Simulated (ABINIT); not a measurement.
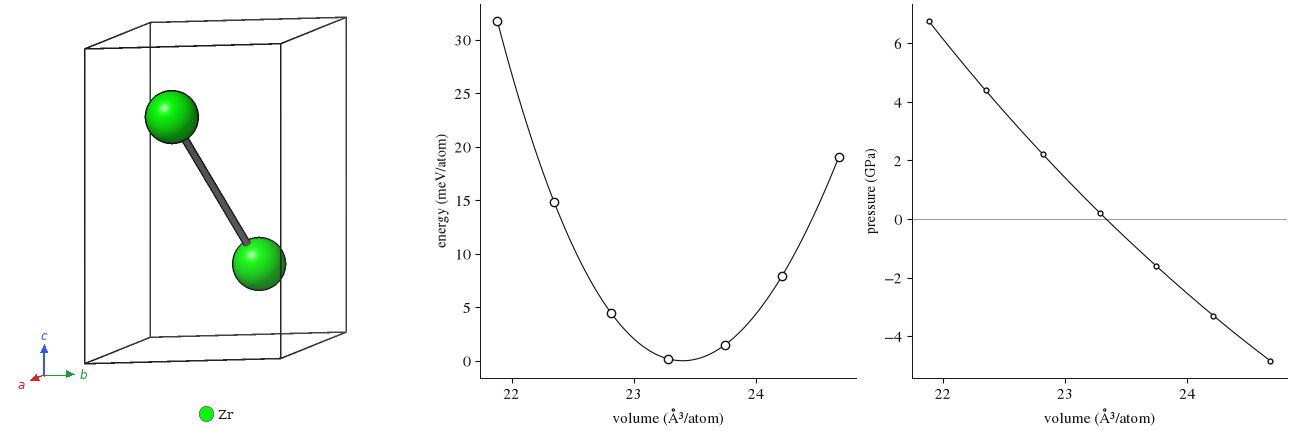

The picture above shows the energy and pressure against volume for Zr, space group P6_3/mmc (No. 194). The conventional cell is drawn beside the plot.

Structure:
```yaml
crystal:
  lattice:
    - [3.23200, 0.00000, 0.00000]
    - [-1.61600, 2.79899, 0.00000]
    - [0.00000, 0.00000, 5.14700]
  atoms:
    - { symbol: Zr, position: [0.66667, 0.33333, 0.75000] }
    - { symbol: Zr, position: [0.33333, 0.66667, 0.25000] }
```

Computed with ABINIT 10.8.3: plane-wave DFT, no spin polarisation; energies at scaled volumes of the given cell, shape and fractions fixed, counted from the fit's minimum, third-order Birch-Murnaghan fit. Level: PBE.

- k mesh: 9×9×5
- occupations: Fermi–Dirac
- smearing width: 0.05 eV
- potentials: JTH PAW PBE v2.0
- wave cutoff: 435.4 eV
- program settings: ecut fine grid 870.764 eV

What equilibrium volume and bulk modulus follow from the curve?

Answer. A third-order Birch–Murnaghan fit gives V0 = 23.40 Å³/atom, B0 = 94.3 GPa and B′ = 3.3.

How does the pressure vary with volume?

Answer. It falls from 6.76 GPa at volume 21.88 Å³/atom to −4.84 GPa at 24.68 Å³/atom, and changes sign near 23.34 Å³/atom.

Caveats: pressures at fixed basis lie under the slope of the energies; shape and atomic fractions are frozen while scaling, which makes layered, chain and framework solids too stiff.

The computed values:

```tsv
volume (Å³/atom)	energy (meV/atom)	pressure (GPa)
21.88	31.74	6.76
22.35	14.79	4.39
22.82	4.43	2.22
23.28	0.18	0.22
23.75	1.49	-1.61
24.21	7.92	-3.30
24.68	19.06	-4.84
```

The PBE equation of state behind this (2 atoms in its input) took 2.1 min (wall time) on one thread of Intel Xeon Platinum 8259CL (Skylake/Cascade Lake). Command: `abinit run.abi > log 2>&1`. The host was shared with other jobs.
